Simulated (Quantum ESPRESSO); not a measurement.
# Band structure of B₂O

B₂O in the trigonal space group P3̄m1, a = 2.879 Å and c = 7.052 Å. These bands were taken from a PBE calculation by Quantum ESPRESSO (a plane-wave cutoff of 544 eV and 12 × 12 × 4 k-points). Dots are the computed points. Zero is the Fermi level.

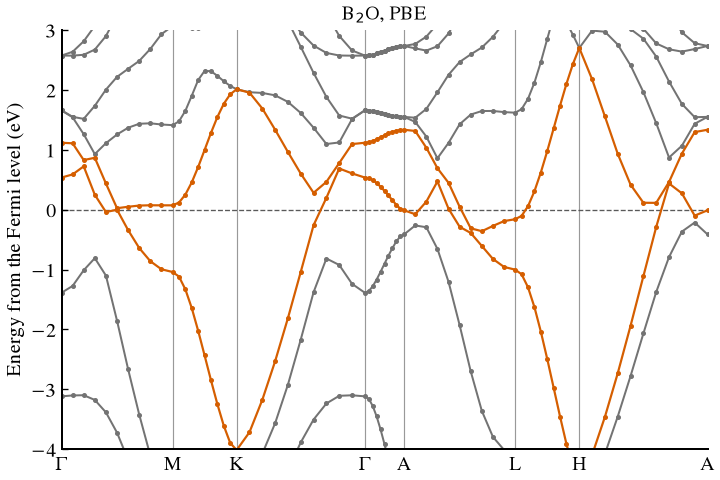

There is no gap: two bands pass through the Fermi level on the path. The lowest of them runs from −4.49 eV at H to 0.72 eV between Γ and M (about 20 % of the way from Γ). Another, higher up, runs from −0.36 eV between L and A (about 30 % of the way from L) to 2.70 eV at H.

Measured cost of this study's runs, whether or not they are used above (Quantum ESPRESSO's pw.x, PBE, B2O, 6 atoms, cutoff 544.2 eV), all on 4 MPI ranks of Arm Neoverse V1, shared host:

| run | k-mesh | wall time |
| --- | --- | --- |
| SCF | 12×12×4 | 15 s |
| bands at fixed density | – | 12 s |

Each time is that of one step. Some steps read the files of earlier runs, which need not all be listed here.

[This study's Quantum ESPRESSO runs used version 7.5.]
